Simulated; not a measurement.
# The vacancy V_B in BP (F-43m) at charge 0

How does the lattice of BP (F-43m) respond to V_B at charge 0, and which states lie at the filling edge? The model is a cell of 54 host atoms with 1 B taken out.

Main program and level: unnamed code; plane-wave PAW DFT, r2SCAN; relaxation and single points of a defect supercell.

## 1. The starting structure

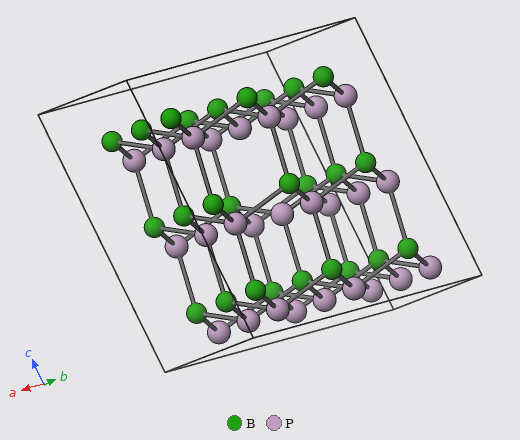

The starting structure, seen slightly off an axis (boron green, phosphorus pink).

The cell holds 53 atoms: 26 B and 27 P. Cell: a = 9.479 Å, b = 9.479 Å, c = 9.479 Å, α = 60.0°, β = 60.0°, γ = 60.0°. It derives from BP (space group F-43m). Nearest the centre at fractional (0.667, 0.333, 0.667): P22 at 1.93 Å, P40 at 1.93 Å, P28 at 1.93 Å, P24 at 1.93 Å, B41 at 3.16 Å, B37 at 3.16 Å, B35 at 3.16 Å, B43 at 3.16 Å.

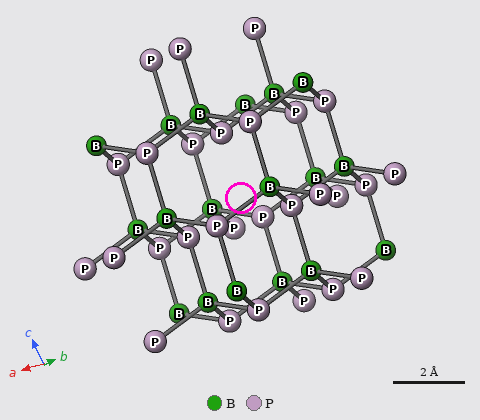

The atoms within 5 Å of the centre. A ring marks the centre wherever it is empty.

Structure file:

```xyz
53
Lattice="0.0000 6.7025 6.7025 6.7025 0.0000 6.7025 6.7025 6.7025 0.0000" Properties=species:S:1:pos:R:3 pbc="T T T"
B     0.0000    0.0000    0.0000
P     3.3512    3.3512    3.3512
B     2.2342    2.2342    0.0000
P     5.5854    5.5854    3.3512
B     4.4683    4.4683    0.0000
P     7.8196    7.8196    3.3512
B     2.2342    0.0000    2.2342
P     5.5854    3.3512    5.5854
B     4.4683    2.2342    2.2342
P     7.8196    5.5854    5.5854
B     6.7025    4.4683    2.2342
P    10.0537    7.8196    5.5854
B     4.4683    0.0000    4.4683
P     7.8196    3.3512    7.8196
B     6.7025    2.2342    4.4683
P    10.0537    5.5854    7.8196
B     8.9367    4.4683    4.4683
P    12.2879    7.8196    7.8196
B     0.0000    2.2342    2.2342
P     3.3512    5.5854    5.5854
B     2.2342    4.4683    2.2342
P     5.5854    7.8196    5.5854
B     4.4683    6.7025    2.2342
P     7.8196   10.0537    5.5854
B     2.2342    2.2342    4.4683
P     5.5854    5.5854    7.8196
B     4.4683    4.4683    4.4683
P     7.8196    7.8196    7.8196
B     6.7025    6.7025    4.4683
P    10.0537   10.0537    7.8196
B     4.4683    2.2342    6.7025
P     7.8196    5.5854   10.0537
B     6.7025    4.4683    6.7025
P    10.0537    7.8196   10.0537
B     8.9367    6.7025    6.7025
P    12.2879   10.0537   10.0537
B     0.0000    4.4683    4.4683
P     3.3512    7.8196    7.8196
B     2.2342    6.7025    4.4683
P     5.5854   10.0537    7.8196
B     4.4683    8.9367    4.4683
P     7.8196   12.2879    7.8196
B     2.2342    4.4683    6.7025
P     5.5854    7.8196   10.0537
B     4.4683    6.7025    6.7025
P     7.8196   10.0537   10.0537
P    10.0537   12.2879   10.0537
B     4.4683    4.4683    8.9367
P     7.8196    7.8196   12.2879
B     6.7025    6.7025    8.9367
P    10.0537   10.0537   12.2879
B     8.9367    8.9367    8.9367
P    12.2879   12.2879   12.2879
```

The host's dielectric constants go in as inputs: 9.31 for the electrons alone, 9.42 with the ions, computed on the host (DFPT, PBEsol, on the r2SCAN cell), and a cell off the functional's own equilibrium shifts the ionic part.

The relaxed host is scaled by −1.5 % along all axes; the dielectric constants are those of the unstrained host.

The cell's shortest repeat is 9.5 Å.

The run is spin-polarised, with the moment locked to 1 μB.

## 2. Geometry, r2SCAN

Each atom starts 0.05 Å or so off its site in a random direction: a symmetric start keeps its symmetry, and would miss off-centre moves and Jahn–Teller distortions. Forces are taken on a 2×2×2 shifted mesh. The electron count is odd, so at least one spin is unpaired; this run locks the moment at 1 μB.

Contents of q0_M1.relax/input.yaml:

```yaml
crystal:
  lattice:
    - [0.0, 2.23416263, 2.23416263]
    - [2.23416263, 0.0, 2.23416263]
    - [2.23416263, 2.23416263, 0.0]
  atoms:
    - { symbol: B, position: [0.0, 0.0, 0.0] }
    - { symbol: P, position: [0.75, 0.75, 0.75] }
  supercell: [3, 3, 3]
  defects: [{ vacancy: 46 }]
basis:
  ecutwfc: 500
  xc_grid: 2
hamiltonian:
  xc: r2scan
  pseudopotentials: { kind: paw, paw: { folder: soft_1 } }
kpoints:
  mp_grid: { grid: [2, 2, 2], shift: [0.5, 0.5, 0.5] }
magnetization:
  spin_polarized: true
  initial_magnetization: 1
  spin_locking: { lock_magnetization: hard }
scf:
  occupations: { method: fixed }
  max_iter: 80
output:
  forces: true
  charged_corrections: { epsilon: 9.31, static_epsilon: 9.42 }
relax:
  f_tol: 0.02
  max_steps: 80
  random_displacement: { amplitude: 0.05, seed: 8799 }
checkpoint:
  write: "../q0_M1.relax.run"
  compress: false
  write_wavefunctions: true
  write_every: 100000
```

Run with:

```sh
> dft run input.yaml --threads 4 --pin off --max-ram 7536MiB --backend cpu --events-out ev --progress --plain --runs-dir out
```

Numbers of over 12 decimals in the logs are rounded to 6 here.

Log:

```text
[... repeated set-up lines and file paths are left out, and long positions are rounded to six places ...]
Warning: This run holds its total moment fixed (magnetization.spin_locking.lock_magnetization: hard) and mixes its density by anderson or broyden (scf.mixing.algorithm, typed or taken by auto). [...]
Engine: dft, aarch64-unknown-linux-gnu
Pseudopotentials: kind: paw
Pseudopotential: B, paw, valence charge 3, recommended cutoff 500 eV (meta_gga), soft_1/B.paw
Pseudopotential: P, paw, valence charge 5, recommended cutoff 500 eV (meta_gga), soft_1/P.paw
Functional definition: r2SCAN
  parameter k0 = 0.174
  parameter k1 = 0.065
  parameter a1 = 4.9479
  exchange = r2scan_x(k0 = k0, k1 = k1, a1 = a1)
  correlation = r2scan_c
Crystal: 53 atoms, lattice volume = 602.196 Å³
Basis set: ecut = 500 eV, 15353 PW (Γ), exchange–correlation on 144×144×144 points (8 copies of the dense FFT grid, shifted against one another)
Bands: 160, of which v1, the nominal top of the filled ones, is band 107 counted from 1 (106 counted from 0)
Symmetry: 1 space group operations
k-points: 4 of 8 (time reversal used)
Non-local potential: B, projectors of the file, l = 0: 2, l = 1: 2, l = 2: 1
Non-local potential: P, projectors of the file, l = 0: 2, l = 1: 2, l = 2: 1
PAW form: soft (Blöchl's): semilocal exchange-correlation on the pseudo side does not see the compensation charge
PAW frozen core: B, regenerated for the run's functional (the file was generated under x = pbe(κ = 0.804, μ = 0.219515), c = pbe(β = 0.066725))
PAW frozen core: P, regenerated for the run's functional (the file was generated under x = pbe(κ = 0.804, μ = 0.219515), c = pbe(β = 0.066725))
PAW one-centre angular grid: B, 302 points (default); XC on 223 of its mesh's 2233 points in the sphere
PAW one-centre angular grid: P, 302 points (default); XC on 160 Gauss nodes
Initial density: superposition of atomic densities (chi_scale 0.1, normalization cell)
Starting moments: Σ|m| = 1 μB on 53 of 53 sites
Initial wavefunctions: pseudopotential atomic-orbital guess
Functional: x = r2scan, c = r2scan; τ floored in thin density (d = 2e-4 eV/Å³)
SCF iter   1: F=—  HF=-24598.940865 eV  |F-HF|=—  |Δ(HF+E_count)|=         —  Δρ=4.53e-2 (↑4.49e-2 ↓4.53e-2)  dr2=5.36e1  dr2_τ=1.57e0  dr2_m=3.73e-2  M=1.000 μB ∫|m|=1.002 μB  β_m=1.20  ethr=3.10e-3  ⟨swp⟩=5.5  Hψ=4581  notcnv=0  defer=404
preconditioner: auto → Resta (q_TF=auto, 2.294 Å⁻¹)  ε∞=4.5  [insulator: Δε(μ)=0.119 eV  Ē_g=11.865 eV  n_scr=112 (ndim 8)  ℏωp=22.1 eV  f_vac=0.000  ε∞_Penn≈4.5]
spin=Collinear: Resta preconditioning applied to the charge; magnetization (m = ρ↑ − ρ↓) channel mixes plain (no charge-response kernel on spin).
SCF iter   2: F=—  HF=-24591.715380 eV  |F-HF|=—  |Δ(HF+E_count)|=    7.23e0  Δρ=3.10e-2 (↑3.09e-2 ↓3.10e-2)  dr2=2.38e1  dr2_τ=5.15e-2  dr2_m=1.49e-3  M=1.000 μB ∫|m|=1.061 μB  β_m=1.20  ethr=3.10e-3  ⟨swp⟩=2.2  Hψ=2189  notcnv=0  defer=407  κ⁻¹=1.0e0(r=1)
SCF iter   3: F=—  HF=-24587.904682 eV  |F-HF|=—  |Δ(HF+E_count)|=    3.81e0  Δρ=1.08e-2 (↑1.07e-2 ↓1.08e-2)  dr2=2.59e0  dr2_τ=1.06e-2  dr2_m=9.13e-4  M=1.000 μB ∫|m|=1.134 μB  β_m=1.20  ethr=3.10e-3  ⟨swp⟩=2.9  Hψ=1798  notcnv=0  defer=407  κ⁻¹=6.3e-2(r=2)
SCF iter   4: F=—  HF=-24587.804130 eV  |F-HF|=—  |Δ(HF+E_count)|=   1.01e-1  Δρ=5.46e-3 (↑5.37e-3 ↓5.46e-3)  dr2=7.51e-1  dr2_τ=2.33e-3  dr2_m=1.50e-4  M=1.000 μB ∫|m|=1.118 μB  β_m=1.20  ethr=1.22e-3  ⟨swp⟩=2.5  Hψ=1666  notcnv=0  defer=410  κ⁻¹=6.9e-3(r=3)
SCF iter   5: F=—  HF=-24587.777189 eV  |F-HF|=—  |Δ(HF+E_count)|=   2.69e-2  Δρ=1.13e-3 (↑1.00e-3 ↓1.13e-3)  dr2=2.69e-2  dr2_τ=4.88e-4  dr2_m=3.52e-4  M=1.000 μB ∫|m|=1.091 μB  β_m=1.20  ethr=3.53e-4  ⟨swp⟩=3.1  Hψ=2015  notcnv=0  defer=411  κ⁻¹=1.5e-4(r=4)
SCF iter   6: F=—  HF=-24587.780830 eV  |F-HF|=—  |Δ(HF+E_count)|=   3.64e-3  Δρ=7.33e-4 (↑7.33e-4 ↓6.81e-4)  dr2=7.92e-3  dr2_τ=1.18e-4  dr2_m=4.63e-5  M=1.000 μB ∫|m|=1.105 μB  β_m=1.20  ethr=1.27e-5  ⟨swp⟩=3.1  Hψ=1541  notcnv=0  defer=412  κ⁻¹=1.2e-4(r=5)
SCF iter   7: F=—  HF=-24587.783874 eV  |F-HF|=—  |Δ(HF+E_count)|=   3.04e-3  Δρ=3.50e-4 (↑3.50e-4 ↓3.22e-4)  dr2=1.31e-3  dr2_τ=3.63e-5  dr2_m=1.13e-5  M=1.000 μB ∫|m|=1.105 μB  β_m=1.20  ethr=3.72e-6  ⟨swp⟩=3.0  Hψ=2148  notcnv=0  defer=412  κ⁻¹=2.1e-5(r=6)
SCF iter   8: F=—  HF=-24587.784594 eV  |F-HF|=—  |Δ(HF+E_count)|=   7.20e-4  Δρ=1.79e-4 (↑1.67e-4 ↓1.79e-4)  dr2=3.41e-4  dr2_τ=8.09e-6  dr2_m=2.02e-6  M=1.000 μB ∫|m|=1.099 μB  β_m=1.20  ethr=6.17e-7  ⟨swp⟩=2.2  Hψ=1640  notcnv=0  defer=412  κ⁻¹=7.3e-6(r=7)
SCF iter   9: F=—  HF=-24587.784858 eV  |F-HF|=—  |Δ(HF+E_count)|=   2.64e-4  Δρ=2.56e-5 (↑2.49e-5 ↓2.56e-5)  dr2=1.36e-5  dr2_τ=2.77e-7  dr2_m=4.05e-7  M=1.000 μB ∫|m|=1.099 μB  β_m=1.20  ethr=1.60e-7  ⟨swp⟩=2.1  Hψ=1615  notcnv=0  defer=412  κ⁻¹=7.6e-7(r=8)
SCF iter  10: F=—  HF=-24587.784860 eV  |F-HF|=—  |Δ(HF+E_count)|=   1.82e-6  Δρ=1.31e-5 (↑1.31e-5 ↓1.19e-5)  dr2=2.69e-6  dr2_τ=1.49e-7  dr2_m=3.60e-8  M=1.000 μB ∫|m|=1.100 μB  β_m=1.20  ethr=4.69e-9  ⟨swp⟩=5.1  Hψ=3390  notcnv=0  κ⁻¹=1.1e-7(r=8)
SCF iter  11: F=-24587.784858 eV  HF=-24587.784858 eV  |F-HF|=2.42e-7  |Δ(HF+E_count)|=   1.68e-6  Δρ=5.81e-6 (↑5.81e-6 ↓5.57e-6)  dr2=4.58e-7  dr2_τ=3.78e-8  dr2_m=1.02e-8  M=1.000 μB ∫|m|=1.100 μB  ethr=1.26e-9  ⟨swp⟩=4.0  Hψ=2892  notcnv=0
SCF 1 converged in 11 iterations: F = -24587.784858 eV  dr2 = 4.58e-7
  greatest PAW one-centre occupation: 0.792 electrons in one spin orbital (limit 2), on the P atom at site 21 (counted from 0), in its partial waves of l = 0
relax step   1: F+E_penalty+E_count = -24587.78485777 eV  Δ(F+E_penalty+E_count) = +0.000e0 eV  max|allowed force component| = 1.858e0 eV/Å  Δτ_max = 0.0000 Å  (11 SCF iters, dr2 threshold 1.00e-5 eV, accepted)
[... the SCF cycles and remarks between the steps are left out from here to the last step ...]
relax step   2: F+E_penalty+E_count = -24588.93616613 eV  Δ(F+E_penalty+E_count) = -1.151e0 eV  max|allowed force component| = 9.234e-1 eV/Å  Δτ_max = 0.0538 Å  (7 SCF iters, dr2 threshold 1.00e-4 eV, accepted)
relax step   3: F+E_penalty+E_count = -24589.23803863 eV  Δ(F+E_penalty+E_count) = -3.019e-1 eV  max|allowed force component| = 9.913e-2 eV/Å  Δτ_max = 0.0373 Å  (7 SCF iters, dr2 threshold 5.33e-5 eV, accepted)
relax step   4: F+E_penalty+E_count = -24589.23429147 eV  Δ(F+E_penalty+E_count) = +3.747e-3 eV  max|allowed force component| = 1.693e-1 eV/Å  Δτ_max = 0.0167 Å  (8 SCF iters, dr2 threshold 6.14e-7 eV, rejected (line search))
[...]
SCF iter   1: F=—  HF=-24589.240918 eV  |F-HF|=—  |Δ(HF+E_count)|=         —  Δρ=1.96e-4 (↑1.96e-4 ↓1.27e-4)  dr2=6.61e-4  dr2_τ=3.95e-5  dr2_m=2.47e-5  M=1.000 μB ∫|m|=1.096 μB  β_m=1.20  ethr=3.13e-6  ⟨swp⟩=5.0  Hψ=2574  notcnv=0  defer=412
SCF iter   2: F=—  HF=-24589.241046 eV  |F-HF|=—  |Δ(HF+E_count)|=   1.29e-4  Δρ=1.43e-4 (↑1.43e-4 ↓1.00e-4)  dr2=3.49e-4  dr2_τ=6.52e-7  dr2_m=1.07e-5  M=1.000 μB ∫|m|=1.096 μB  β_m=1.20  ethr=3.10e-7  ⟨swp⟩=2.0  Hψ=1752  notcnv=0  defer=410  κ⁻¹=1.0e0(r=1)
SCF iter   3: F=—  HF=-24589.241079 eV  |F-HF|=—  |Δ(HF+E_count)|=   3.24e-5  Δρ=5.79e-5 (↑5.79e-5 ↓4.88e-5)  dr2=4.78e-5  dr2_τ=1.45e-7  dr2_m=1.74e-6  M=1.000 μB ∫|m|=1.095 μB  β_m=1.20  ethr=1.64e-7  ⟨swp⟩=3.0  Hψ=1748  notcnv=0  defer=401  κ⁻¹=1.2e-1(r=2)
SCF iter   4: F=—  HF=-24589.240912 eV  |F-HF|=—  |Δ(HF+E_count)|=   1.67e-4  Δρ=2.65e-5 (↑2.65e-5 ↓2.60e-5)  dr2=1.20e-5  dr2_τ=3.47e-8  dr2_m=3.59e-7  M=1.000 μB ∫|m|=1.095 μB  β_m=1.20  ethr=2.24e-8  ⟨swp⟩=3.0  Hψ=1826  notcnv=0  defer=401  κ⁻¹=8.4e-3(r=3)
SCF iter   5: F=—  HF=-24589.240921 eV  |F-HF|=—  |Δ(HF+E_count)|=   8.67e-6  Δρ=1.17e-5 (↑1.17e-5 ↓6.19e-6)  dr2=1.67e-6  dr2_τ=6.10e-9  dr2_m=1.05e-7  M=1.000 μB ∫|m|=1.094 μB  β_m=1.20  ethr=5.64e-9  ⟨swp⟩=3.0  Hψ=1903  notcnv=0  defer=401  κ⁻¹=6.9e-4(r=4)
SCF iter   6: F=—  HF=-24589.240922 eV  |F-HF|=—  |Δ(HF+E_count)|=   1.42e-6  Δρ=7.34e-6 (↑7.34e-6 ↓5.85e-6)  dr2=8.42e-7  dr2_τ=2.11e-9  dr2_m=1.49e-8  M=1.000 μB ∫|m|=1.094 μB  β_m=1.20  ethr=7.85e-10  ⟨swp⟩=3.0  Hψ=1789  notcnv=0  defer=401  κ⁻¹=3.4e-4(r=5)
SCF iter   7: F=—  HF=-24589.240923 eV  |F-HF|=—  |Δ(HF+E_count)|=   5.69e-7  Δρ=2.76e-6 (↑2.26e-6 ↓2.76e-6)  dr2=8.64e-8  dr2_τ=7.59e-10  dr2_m=6.31e-9  M=1.000 μB ∫|m|=1.094 μB  β_m=1.20  ethr=4.69e-11  ⟨swp⟩=3.1  Hψ=4540  notcnv=0  κ⁻¹=9.9e-5(r=6)
SCF iter   8: F=—  HF=-24589.240923 eV  |F-HF|=—  |Δ(HF+E_count)|=   8.02e-8  Δρ=1.32e-6 (↑1.05e-6 ↓1.32e-6)  dr2=2.77e-8  dr2_τ=1.03e-10  dr2_m=8.31e-10  M=1.000 μB ∫|m|=1.094 μB  β_m=1.20  ethr=4.05e-11  ⟨swp⟩=5.0  Hψ=3376  notcnv=0  κ⁻¹=4.5e-5(r=7)
SCF iter   9: F=-24589.240923 eV  HF=-24589.240923 eV  |F-HF|=2.95e-9  |Δ(HF+E_count)|=   2.02e-8  Δρ=4.99e-7 (↑4.99e-7 ↓4.51e-7)  dr2=3.71e-9  dr2_τ=3.73e-11  dr2_m=1.84e-10  M=1.000 μB ∫|m|=1.094 μB  ethr=1.30e-11  ⟨swp⟩=4.2  Hψ=3248  notcnv=0
SCF 10 converged in 9 iterations: F = -24589.240923 eV  dr2 = 3.71e-9
relax step  10: F+E_penalty+E_count = -24589.24092280 eV  Δ(F+E_penalty+E_count) = +4.404e-6 eV  max|allowed force component| = 1.959e-2 eV/Å  Δτ_max = 0.0051 Å  (9 SCF iters, accepted)
NSCF: frozen V_eff on 4 k-points
the band table was solved once a step of the walk had ended and its energy, with any forces and stress, was formed, with the checks that follow a solve (7874 applications of the Hamiltonian). They found nothing against the state; [...]
iter 1 solved again at ethr=1.75e-12 eV; its pass at ethr=3.10e-3 eV (dr2=3.72e-9 eV) is discarded
SCF iter   1: F=—  HF=-24589.240923 eV  |F-HF|=—  |Δ(HF+E_count)|=         —  Δρ=4.99e-7 (↑4.99e-7 ↓4.52e-7)  dr2=3.71e-9  dr2_τ=3.74e-11  dr2_m=1.84e-10  M=1.000 μB ∫|m|=1.094 μB  β_m=1.20  ethr=1.75e-12  ⟨swp⟩=2.1  Hψ=4371  notcnv=0
SCF iter   2: F=-24589.240923 eV  HF=-24589.240923 eV  |F-HF|=1.74e-9  |Δ(HF+E_count)|=   1.93e-9  Δρ=3.90e-7 (↑3.90e-7 ↓3.43e-7)  dr2=2.62e-9  dr2_τ=1.03e-11  dr2_m=5.86e-11  M=1.000 μB ∫|m|=1.094 μB  ethr=1.74e-12  ⟨swp⟩=2.9  Hψ=2173  notcnv=0
SCF 11 converged in 2 iterations: F = -24589.240923 eV  dr2 = 2.62e-9
NSCF: frozen V_eff on 4 k-points
the band table was solved once a step of the walk had ended and its energy, with any forces and stress, was formed, with the checks that follow a solve (4794 applications of the Hamiltonian). They found nothing against the state; [...]
SCF converged after 2 iterations
Stability not checked: this state was not tested for a lower state beside it, because the mixer in use, unlike msr1, does not test its closes by its own steps (another_mixer; see scf.mixing.algorithm and scf.lower_state_search)
Magnetization: 1.0000 μB (107.0000 up, 106.0000 down)
Absolute magnetization: 1.0966 μB (∫|ρ↑−ρ↓|, with the PAW one-centre terms)
Spin contamination: 0.0109 ħ² per cell (⟨S²⟩ above its minimum at these occupations)
Per-site moments (μB) at R_I (Å): [(-6.154390373014606e-5, 0.797510), (0.00776331, 0.796006), (-0.000401462, 0.797785), [... 50 left out ...]
Free energy (F): -24589.240923 eV
Harris-Foulkes:  -24589.240923 eV  (|F-HF|=1.74e-9)
Internal energy: -24589.240923 eV  (E = F + TS)
E sigma→0 (E₀):  -24589.240923 eV
Fermi energy:    10.264936 (↑ 10.271674, ↓ 10.102642) eV
--- Per-component energies (eV) ---
  E_band       = 572.296990
  E_kinetic    = 3258.912581
  E_local      = -1596.176985  (includes V_loc(G=0)·N_el)
  E_nonlocal   = 1048.685551
  E_hartree    = 464.043642
  E_xc         = -2724.233137
  E_vxc        = -2923.558378  (∫ρ·V_xc dr)
  E_paw        = -17355.404406  (= ΣΔE_a)
  E_vpaw       = -276.373574  (= ΣTr[D̂ρ^β])
  E_aug_tail   = 0.000007  (compensation charges beyond the density's cutoff)
  E_vtau       = 132.720508  (kinetic-family band-sum trace: ∫τ·v_τ [+ j·A + Jᵃ·Aᵃ] dr)
  E_ewald      = -7682.135937
  E_core_change = -2.932238  (= ΣΔE_core)
  E_smearing   = -0.000000  (= −TS)
  E_closure    = 0.000000  (closes the sum)
  Σ components = -24589.240923   (vs F -24589.240923, Δ=0.00e0)
--- Forces (eV/Å), atoms counted from 1 ---
  atom   1  B     -0.00014707     0.00030107    -0.00090941
  atom   2  P      0.00156337     0.00111263     0.00077766
  [... 2 atoms left out ...]
  atom   5  B     -0.00044049    -0.00112872     0.00683496
  [... 5 atoms left out ...]
  atom  11  B      0.00052005    -0.00120472    -0.00154314
  [... 10 atoms left out ...]
  atom  22  P      0.00219547     0.00632020     0.00468398
  [... 1 atom left out ...]
  atom  24  P     -0.00099361    -0.00738496     0.00471687
  atom  25  B     -0.00170077     0.00063513     0.00142517
  [... 2 atoms left out ...]
  atom  28  P      0.01958272    -0.00561928    -0.00482554
  [... 6 atoms left out ...]
  atom  35  B     -0.00493352     0.00246447     0.00707658
  [... 4 atoms left out ...]
  atom  40  P     -0.00834341     0.00831430    -0.00466852
  [... 2 atoms left out ...]
  atom  43  B     -0.00031366     0.00236196     0.00083623
  [... 8 atoms left out ...]
  atom  52  B     -0.00415548     0.00102732    -0.00189179
  [... 1 atom left out ...]
  max |Σ_I F_I| component: 3.18e-3 eV/Å
--- Band table (eV; the first three rows and the last of 8) ---
  k-point 0 ↑: bands = ["-6.8484", "-5.7843", "-5.1251", "-5.1240", [... 152 left out ...] "16.0408", "16.0523", "16.0872", "16.3555"]
  k-point 1 ↑: bands = ["-6.4979", "-6.1307", "-5.7749", "-5.4555", [... 152 left out ...] "16.1555", "16.1632", "16.2345", "16.3560"]
  [... further k-points left out ...]
--- Relaxed structure (10 steps of the walk, 9 accepted, 0 SCFs on fresh bases) ---
  F+E_penalty+E_count = -24589.24092280 eV   max|allowed force component| = 1.959e-2 eV/Å
  atoms:
    - { symbol: B, position: [-0.000891, 0.000182, 0.000354] }
    - { symbol: P, position: [0.249872, 0.249468, 0.250959] }
    [... 2 atoms left out ...]
    - { symbol: B, position: [-0.004571, 0.002617, 0.667802] }
    [... 5 atoms left out ...]
    - { symbol: B, position: [-0.001845, 0.333840, 0.667215] }
    [... 10 atoms left out ...]
    - { symbol: P, position: [0.582107, 0.249707, 0.584813] }
    [... 1 atom left out ...]
    - { symbol: P, position: [0.583354, 0.249944, 0.916447] }
    - { symbol: B, position: [0.333570, 0.333321, -0.001372] }
    [... 2 atoms left out ...]
    - { symbol: P, position: [0.586142, 0.581446, 0.583624] }
    [... 6 atoms left out ...]
    - { symbol: B, position: [0.335332, 0.662783, 0.667633] }
    [... 4 atoms left out ...]
    - { symbol: P, position: [0.914444, 0.253183, 0.584130] }
    [... 2 atoms left out ...]
    - { symbol: B, position: [0.665804, 0.332933, -0.000668] }
    [... 8 atoms left out ...]
    - { symbol: B, position: [0.666547, 0.665333, 0.667034] }
    [... 1 atom left out ...]
```

Wall time 9.2 min (4 threads of Arm Neoverse V1, shared host); peak memory 3.4 GiB.

(Continued in part 2 of 2.)

[Logs are printed without paths, hosts, clocks, repeated set-up lines and the standing remarks that a program may print on its own settings, such as how far it seeks lower states.]

[Hosts, paths, dates, database ids (printed as entryN), source tags and the programs' standing remarks are cut or masked in the printed files.]

[A defect's name tells the site on which it was built; relaxed atoms can leave that site.]

[For some hosts the program warned that the k-mesh of the response run may be too coarse for force constants and the static dielectric constant; such warnings are not shown here.]
